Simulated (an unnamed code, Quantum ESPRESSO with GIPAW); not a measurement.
# 7Li and 13C NMR of LiCSN, calculated

The task is to compute NMR shifts of LiCSN site by site and to simulate its spectra.

Calculated with Quantum ESPRESSO with GIPAW 8.0dev (patched build); DFT, PBEsol, plane-wave PAW (pslibrary 1.0.0 recipes), scalar-relativistic, GIPAW; a patched development version of the program.

### 1. The starting structure

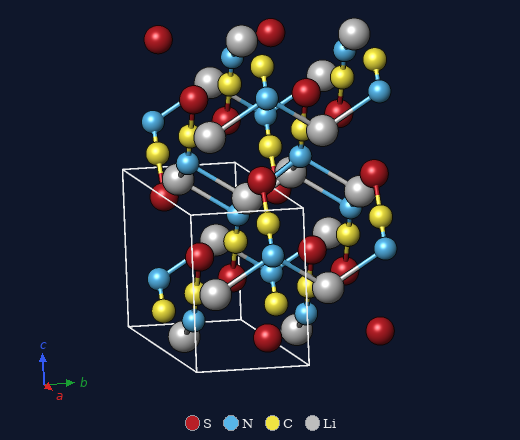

The starting structure, seen slightly off an axis (sulfur red, nitrogen blue, carbon yellow, lithium light grey). 1×2×2 cells are drawn. Bonds to atoms that aren't drawn are left out.

The cell is a computed entry of the Materials Project; it need not be the form that is stable at ambient conditions.

This structure had its atoms relaxed beforehand (DFT, PBEsol, plane-wave PAW (pslibrary 1.0.0 recipes), Quantum ESPRESSO with GIPAW), starting from the database entry, since shieldings follow bond lengths closely.

### 2. Ground state

The shielding is a linear response of the occupied states, which this run provides. It is converged far beyond what an energy needs, since the response uses the wavefunctions themselves. No empty states are asked for: the response is solved without them. The mesh has a spacing of 0.33 Å⁻¹ at most. The PAW files were made with ld1.x from the pslibrary 1.0.0 recipes, with GIPAW reconstruction switched on.

scf.in

```
&control
  calculation = 'scf'
  prefix = 'x'
  outdir = './tmp/'
  pseudo_dir = './'
/
&system
  ibrav = 0
  nat = 16
  ntyp = 4
  ecutwfc = 55
  ecutrho = 340
  nbnd = 36
/
&electrons
  conv_thr = 1.0d-10
  mixing_beta = 0.7
  electron_maxstep = 100
/
ATOMIC_SPECIES
  S 32.060 S.pbesol-n-kjpaw_psl.1.0.0-gipaw.UPF
  N 14.007 N.pbesol-n-kjpaw_psl.1.0.0-gipaw.UPF
  C 12.011 C.pbesol-n-kjpaw_psl.1.0.0-gipaw.UPF
  Li 6.940 Li.pbesol-sl-kjpaw_psl.1.0.0-gipaw.UPF
CELL_PARAMETERS angstrom
  12.34309100 0.00000000 0.00000000
  0.00000000 3.85878300 0.00000000
  0.00000000 0.00000000 5.34539600
ATOMIC_POSITIONS crystal
  S 0.81437185 0.75000000 0.13151761
  S 0.31437185 0.75000000 0.36848239
  S 0.18562815 0.25000000 0.86848239
  S 0.68562815 0.25000000 0.63151761
  N 0.93993158 0.75000000 0.69135160
  N 0.43993158 0.75000000 0.80864840
  N 0.06006842 0.25000000 0.30864840
  N 0.56006842 0.25000000 0.19135160
  C 0.88740980 0.75000000 0.87878441
  C 0.38740980 0.75000000 0.62121559
  C 0.11259020 0.25000000 0.12121559
  C 0.61259020 0.25000000 0.37878441
  Li 0.59256224 0.75000000 0.95536911
  Li 0.09256224 0.75000000 0.54463089
  Li 0.40743776 0.25000000 0.04463089
  Li 0.90743776 0.25000000 0.45536911
K_POINTS automatic
  2 5 4 1 1 1
```

The run is started by

```
$ mpirun -np 4 pw.x -nk 4 -in scf.in > scf.out
```

The log of the run:

```text
[...]
as large as its charge; the limit is 4.5
     Functions over the limit replaced by smooth ones with the moment of the charge, as mend_augmentation asks: 2
     This moves results (see INPUT_PW). Waves and levels in the save fit builds from 8.0dev_s219 on
     using ibrav=0 with symmetry is DISCOURAGED, use correct ibrav instead

     bravais-lattice index     =            0
     lattice parameter (alat)  =      23.3251  a.u.
     unit-cell volume          =    1718.1092 (a.u.)^3
     number of atoms/cell      =           16
     number of atomic types    =            4
     number of electrons       =        72.00
     number of Kohn-Sham states=           36
     kinetic-energy cutoff     =      55.0000  Ry
     charge density cutoff     =     340.0000  Ry
     scf convergence threshold =      1.0E-10
     mixing beta               =       0.7000
     number of iterations used =            8  plain     mixing
     Exchange-correlation= SLA-PW-PSX-PSC
                           (   1   4  10   8   0   0   0)
[...]
S                 6.00    32.06000     S ( 1.00)
     N                 5.00    14.00700     N ( 1.00)
     C                 4.00    12.01100     C ( 1.00)
     Li                3.00     6.94000     Li( 1.00)

      8 Sym. Ops., with inversion, found ( 6 have fractional translation)
[...]
number of k points=     6
[...]
Dense  grid:   181965 G-vectors     FFT dimensions: ( 144,  48,  60)

     Smooth grid:    94707 G-vectors     FFT dimensions: ( 120,  36,  48)

     Check: negative core charge=   -0.000006

     Initial potential from superposition of free atoms

     starting charge      71.9805, renormalised to      72.0000
     Starting wfcs are   68 randomized atomic wfcs

     Self-consistent Calculation

     iteration #  1     ecut=    55.00 Ry     beta= 0.70
     Davidson diagonalization with overlap
     ethr =  1.00E-02,  avg # of iterations =  2.0

     total energy              =    -502.34163909 Ry
     estimated scf accuracy    <       2.61310328 Ry

     iteration #  2     ecut=    55.00 Ry     beta= 0.70
     Davidson diagonalization with overlap
     ethr =  3.63E-03,  avg # of iterations =  5.5

     total energy              =    -502.17637532 Ry
     estimated scf accuracy    <       8.86536645 Ry

     iteration #  3     ecut=    55.00 Ry     beta= 0.70
     Davidson diagonalization with overlap
     ethr =  3.63E-03,  avg # of iterations =  3.0

     total energy              =    -503.60722030 Ry
     estimated scf accuracy    <       0.15268540 Ry

[...]
total energy              =    -503.71619994 Ry
[...]
iteration # 18     ecut=    55.00 Ry     beta= 0.70
     Davidson diagonalization with overlap
     ethr =  5.65E-13,  avg # of iterations =  1.5

     total energy              =    -503.71619994 Ry
     estimated scf accuracy    <          1.7E-10 Ry

     iteration # 19     ecut=    55.00 Ry     beta= 0.70
     Davidson diagonalization with overlap
     ethr =  2.40E-13,  avg # of iterations =  4.0

     End of self-consistent calculation
     [one-electron energies left out]

!    total energy              =    -503.71619994 Ry
     total all-electron energy =     -3988.644312 Ry
     estimated scf accuracy    <          1.0E-11 Ry

     The total energy is the sum of the following terms:
     one-electron contribution =    -103.80293727 Ry
     hartree contribution      =      73.94412025 Ry
     xc contribution           =     -74.53240819 Ry
     ewald contribution        =    -166.09374820 Ry
     one-center paw contrib.   =    -233.23122652 Ry

     convergence has been achieved in  19 iterations
[...]
JOB DONE.
```

The job ended after 2.2 min (4 MPI ranks of Arm Neoverse N1, shared host; peak memory 1.4 GiB; 8.8 min of CPU time).

It converged in 19 cycles to an estimated accuracy of 1e-11 Ry, on 6 irreducible k-points.

### 3. Magnetic response

A uniform field breaks periodicity, so gipaw.x applies it as a wave of small q and takes the limit. It solves for the first-order states, builds the induced current and gets the field at each nucleus by Biot–Savart; the PAW spheres add what the smooth waves miss near the nuclei. pawproj makes the reconstruction use the PAW data sets' own projectors.

nmr.in

```
&inputgipaw
  job = 'nmr'
  prefix = 'x'
  tmp_dir = './tmp/'
  restart_mode = 'from_scratch'
  verbosity = 'low'
  q_gipaw = 0.01
  spline_ps = .true.
  conv_threshold = 1.0d-11
  use_nmr_macroscopic_shape = .false.
  pawproj(1) = .true.
  pawproj(2) = .true.
  pawproj(3) = .true.
  pawproj(4) = .true.
/
```

The run is started by

```
$ mpirun -np 4 gipaw.x -in nmr.in > nmr.out
```

The log of the run:

```text
[banner, memory and clock lines left out]
[a note of our patched build left out]

     Parallelizing q-star over 1 images

     IMPORTANT: XC functional enforced from input :
     Exchange-correlation= PBESOL
                           (   1   4  10   8   0   0   0)
     Any further DFT definition will be discarded
     Please, verify this is what you really want

     In N.pbesol-n-kjpaw_psl.1.0.0-gipaw.UPF the largest augmentation function (projectors 1 and 4, L = 1) is 9.4 times
     as large as its charge; the limit is 4.5
     Functions over the limit replaced by smooth ones with the moment of the charge, as in the saved run: 2

     Check: negative core charge=   -0.000006
[...]
alpha_pv=     87.7673 eV

     spline_ps is .false., expect some extrapolation errors

     q-space interpolation up to    66.00 Rydberg

     GIPAW job: nmr
     NMR macroscopic correction: no
[...]
Computing the magnetic susceptibility     isolve=0    ethr=  0.1000E-10
     Starting from scratch
     k-point #    1 of     6      pool #  1    cpu time:       3.4
[...]
End of magnetic susceptibility calculation

     f-sum rule (1st term):
           -68.5961          0.0000          0.0000
             0.0000        -68.5138          0.0000
             0.0000          0.0000        -68.5743

     f-sum rule (2nd term):
            -0.9001          0.0000          0.0000
             0.0000         -0.9535          0.0000
             0.0000          0.0000         -0.9061

     f-sum rule (should be   -69.4953):
           -69.4962          0.0000          0.0000
             0.0000        -69.4673          0.0000
             0.0000          0.0000        -69.4803

[... susceptibilities left out ...]
     Contributions to the NMR chemical shifts: -------------------------------

     Macroscopic shape contribution in ppm:                    0.00
             0.0000          0.0000          0.0000
             0.0000          0.0000          0.0000
             0.0000          0.0000          0.0000

     Core contribution in ppm:

     Atom  1  S   pos: (  0.814372  0.234470  0.056956)  core sigma:         978.84
     Atom  2  S   pos: (  0.314372  0.234470  0.159578)  core sigma:         978.84
     Atom  3  S   pos: (  0.185628  0.078157  0.376112)  core sigma:         978.84
     Atom  4  S   pos: (  0.685628  0.078157  0.273490)  core sigma:         978.84
     Atom  5  N   pos: (  0.939932  0.234470  0.299402)  core sigma:         235.22
     Atom  6  N   pos: (  0.439932  0.234470  0.350200)  core sigma:         235.22
     Atom  7  N   pos: (  0.060068  0.078157  0.133666)  core sigma:         235.22
     Atom  8  N   pos: (  0.560068  0.078157  0.082868)  core sigma:         235.22
     Atom  9  C   pos: (  0.887410  0.234470  0.380573)  core sigma:         199.99
     Atom 10  C   pos: (  0.387410  0.234470  0.269029)  core sigma:         199.99
     Atom 11  C   pos: (  0.112590  0.078157  0.052495)  core sigma:         199.99
     Atom 12  C   pos: (  0.612590  0.078157  0.164039)  core sigma:         199.99
     Atom 13  Li  pos: (  0.592562  0.234470  0.413740)  core sigma:           0.00
     Atom 14  Li  pos: (  0.092562  0.234470  0.235862)  core sigma:           0.00
     Atom 15  Li  pos: (  0.407438  0.078157  0.019328)  core sigma:           0.00
     Atom 16  Li  pos: (  0.907438  0.078157  0.197206)  core sigma:           0.00

     Bare contribution in ppm:

     Atom  1  S   pos: (  0.814372  0.234470  0.056956)  bare sigma:          39.77
[...]
Atom  2  S   pos: (  0.314372  0.234470  0.159578)  bare sigma:          39.77
[...]
Atom  3  S   pos: (  0.185628  0.078157  0.376112)  bare sigma:          39.77
[...]
Atom  4  S   pos: (  0.685628  0.078157  0.273490)  bare sigma:          39.77
[...]
Atom  5  N   pos: (  0.939932  0.234470  0.299402)  bare sigma:         -28.39
[...]
Atom  6  N   pos: (  0.439932  0.234470  0.350200)  bare sigma:         -28.39
[...]
Atom  7  N   pos: (  0.060068  0.078157  0.133666)  bare sigma:         -28.39
[...]
Atom  8  N   pos: (  0.560068  0.078157  0.082868)  bare sigma:         -28.39
[...]
Atom  9  C   pos: (  0.887410  0.234470  0.380573)  bare sigma:         -66.97
[...]
Atom 10  C   pos: (  0.387410  0.234470  0.269029)  bare sigma:         -66.97
[...]
Atom 11  C   pos: (  0.112590  0.078157  0.052495)  bare sigma:         -66.97
[...]
Atom 12  C   pos: (  0.612590  0.078157  0.164039)  bare sigma:         -66.97
[...]
Atom 13  Li  pos: (  0.592562  0.234470  0.413740)  bare sigma:          13.82
[...]
Atom 14  Li  pos: (  0.092562  0.234470  0.235862)  bare sigma:          13.82
[...]
Atom 15  Li  pos: (  0.407438  0.078157  0.019328)  bare sigma:          13.82
[...]
Atom 16  Li  pos: (  0.907438  0.078157  0.197206)  bare sigma:          13.82
[...]
Diamagnetic contribution in ppm:

     Atom  1  S   pos: (  0.814372  0.234470  0.056956)  dia sigma:          -5.44
[...]
Atom  1  S   pos: (  0.814372  0.234470  0.056956)  para_oo sigma:          -4.57
[...]
Atom  2  S   pos: (  0.314372  0.234470  0.159578)  para_oo sigma:          -4.57
[...]
Atom  3  S   pos: (  0.185628  0.078157  0.376112)  para_oo sigma:          -4.57
[...]
Atom  4  S   pos: (  0.685628  0.078157  0.273490)  para_oo sigma:          -4.57
[...]
Atom  5  N   pos: (  0.939932  0.234470  0.299402)  para_oo sigma:          -1.87
[...]
Atom  6  N   pos: (  0.439932  0.234470  0.350200)  para_oo sigma:          -1.87
[...]
Atom  7  N   pos: (  0.060068  0.078157  0.133666)  para_oo sigma:          -1.87
[...]
Atom  8  N   pos: (  0.560068  0.078157  0.082868)  para_oo sigma:          -1.87
[...]
Atom  9  C   pos: (  0.887410  0.234470  0.380573)  para_oo sigma:          -1.23
[...]
Atom 10  C   pos: (  0.387410  0.234470  0.269029)  para_oo sigma:          -1.23
[...]
Atom 11  C   pos: (  0.112590  0.078157  0.052495)  para_oo sigma:          -1.23
[...]
Atom 12  C   pos: (  0.612590  0.078157  0.164039)  para_oo sigma:          -1.23
[...]
Atom 13  Li  pos: (  0.592562  0.234470  0.413740)  para_oo sigma:          -0.00
[...]
Atom 14  Li  pos: (  0.092562  0.234470  0.235862)  para_oo sigma:          -0.00
[...]
Atom 15  Li  pos: (  0.407438  0.078157  0.019328)  para_oo sigma:          -0.00
[...]
Atom 16  Li  pos: (  0.907438  0.078157  0.197206)  para_oo sigma:          -0.00
[...]
Paramagnetic US L_R Q_R contribution in ppm:

     Atom  1  S   pos: (  0.814372  0.234470  0.056956)  para_lq sigma:         113.91
[...]
Atom  2  S   pos: (  0.314372  0.234470  0.159578)  para_lq sigma:         113.91
[...]
Atom  3  S   pos: (  0.185628  0.078157  0.376112)  para_lq sigma:         113.91
[...]
Atom  4  S   pos: (  0.685628  0.078157  0.273490)  para_lq sigma:         113.91
[...]
Atom  5  N   pos: (  0.939932  0.234470  0.299402)  para_lq sigma:         -53.55
[...]
Atom  6  N   pos: (  0.439932  0.234470  0.350200)  para_lq sigma:         -53.55
[...]
Atom  7  N   pos: (  0.060068  0.078157  0.133666)  para_lq sigma:         -53.55
[...]
Atom  8  N   pos: (  0.560068  0.078157  0.082868)  para_lq sigma:         -53.55
[...]
Atom  9  C   pos: (  0.887410  0.234470  0.380573)  para_lq sigma:         -24.52
[...]
Atom 10  C   pos: (  0.387410  0.234470  0.269029)  para_lq sigma:         -24.52
[...]
Atom 11  C   pos: (  0.112590  0.078157  0.052495)  para_lq sigma:         -24.52
[...]
Atom 12  C   pos: (  0.612590  0.078157  0.164039)  para_lq sigma:         -24.52
[...]
Atom 13  Li  pos: (  0.592562  0.234470  0.413740)  para_lq sigma:          -0.09
[...]
Atom 14  Li  pos: (  0.092562  0.234470  0.235862)  para_lq sigma:          -0.09
[...]
Atom 15  Li  pos: (  0.407438  0.078157  0.019328)  para_lq sigma:          -0.09
[...]
Atom 16  Li  pos: (  0.907438  0.078157  0.197206)  para_lq sigma:          -0.09
[...]
Total NMR chemical shifts in ppm: ---------------------------------------
     (adopting the Simpson convention for anisotropy and asymmetry)-----------

     Atom  1  S   pos: (  0.814372  0.234470  0.056956)  Total sigma:         649.30
           637.1095          0.0000       -157.1717
             0.0000        528.0392          0.0000
          -163.2737          0.0000        782.7514

     S       1    anisotropy:    354.94    eta:    0.0249
[...]
Atom  2  S   pos: (  0.314372  0.234470  0.159578)  Total sigma:         649.30
[... its tensor is left out ...]
     Atom  3  S   pos: (  0.185628  0.078157  0.376112)  Total sigma:         649.30
[... its tensor is left out ...]
     Atom  4  S   pos: (  0.685628  0.078157  0.273490)  Total sigma:         649.30
[... its tensor is left out ...]
     Atom  5  N   pos: (  0.939932  0.234470  0.299402)  Total sigma:          28.87
            28.4078         -0.0000       -178.6018
             0.0000       -119.6444         -0.0000
          -177.0279         -0.0000        177.8327

     N       5    anisotropy:    400.69    eta:    0.1119
[...]
Atom  6  N   pos: (  0.439932  0.234470  0.350200)  Total sigma:          28.87
[... its tensor is left out ...]
     Atom  7  N   pos: (  0.060068  0.078157  0.133666)  Total sigma:          28.87
[... its tensor is left out ...]
     Atom  8  N   pos: (  0.560068  0.078157  0.082868)  Total sigma:          28.87
[... its tensor is left out ...]
     Atom  9  C   pos: (  0.887410  0.234470  0.380573)  Total sigma:          14.02
             3.1753         -0.0000       -167.8321
             0.0000       -104.0383         -0.0000
          -166.8032          0.0000        142.9251

     C       9    anisotropy:    360.53    eta:    0.0176
[...]
Atom 10  C   pos: (  0.387410  0.234470  0.269029)  Total sigma:          14.02
[... its tensor is left out ...]
     Atom 11  C   pos: (  0.112590  0.078157  0.052495)  Total sigma:          14.02
[... its tensor is left out ...]
     Atom 12  C   pos: (  0.612590  0.078157  0.164039)  Total sigma:          14.02
[... its tensor is left out ...]
     Atom 13  Li  pos: (  0.592562  0.234470  0.413740)  Total sigma:          83.19
            85.4220         -0.0000          0.3552
             0.0000         83.5472          0.0000
            -0.6289          0.0000         80.5996

     Li     13    anisotropy:     -3.89    eta:    0.7243
[...]
Atom 14  Li  pos: (  0.092562  0.234470  0.235862)  Total sigma:          83.19
[... its tensor is left out ...]
     Atom 15  Li  pos: (  0.407438  0.078157  0.019328)  Total sigma:          83.19
[... its tensor is left out ...]
     Atom 16  Li  pos: (  0.907438  0.078157  0.197206)  Total sigma:          83.19
[... its tensor is left out ...]
```

The job ended after 16 min (4 MPI ranks; peak memory 0.83 GiB).

The f-sum rule is met to 0.028 of 69.5 (0.04 %). Converged shieldings require that this miss be small, but a small miss does not prove them. This build smooths some augmentation functions of the files as it reads them, which, it says, moves results; by how much was not measured here.

From the symmetric part of each tensor, with principal values σ11 ≤ σ22 ≤ σ33: σ_iso is their mean, the span is σ33 − σ11 and the skew 3(σ_iso − σ22)/span. (gipaw.x prints an anisotropy in another convention.)

```csv
site,atom no.,atoms in cell,σ_iso (ppm),span (ppm),skew
S,1,4,649.3,357.9,0.97
N,5,4,28.9,415.6,0.86
C,9,4,14.0,362.6,0.98
Li,13,4,83.19,4.83,-0.22
```

The macroscopic shape term is switched off. For a spherical sample the valence susceptibility of this run would add about 8 ppm to every site, a rough estimate, since the susceptibility converges slowly and lacks part of the PAW terms. Differences within the crystal don't depend on it, but shieldings of different compounds can't be compared to better than a few ppm without it.

In this run the largest span is that of N (site symmetry m), with principal values -119.6, -89.8 and 296.0 ppm. On S the most shielded direction lies along its short bond to C: a field along the bond can't mix the bonding orbital with those across it, so the paramagnetic term is smallest there. On N the most shielded direction lies along its short bond to C: a field along the bond can't mix the bonding orbital with those across it, so the paramagnetic term is smallest there.

(Continued in part 2 of 2.)

[Banner, clock, file and message-heading lines were taken out of the pw.x and gipaw.x logs.]

[Logs are printed without paths, hosts, clocks, repeated set-up lines and the standing remarks that a program may print on its own settings, such as how far it seeks lower states.]

[Hosts, paths, dates, database ids (printed as entryN), source tags and the programs' standing remarks are cut or masked in the printed files.]

[Where no reference line passes its bar on scatter, no shift is given, so a measured shift of this compound may stand uncompared.]
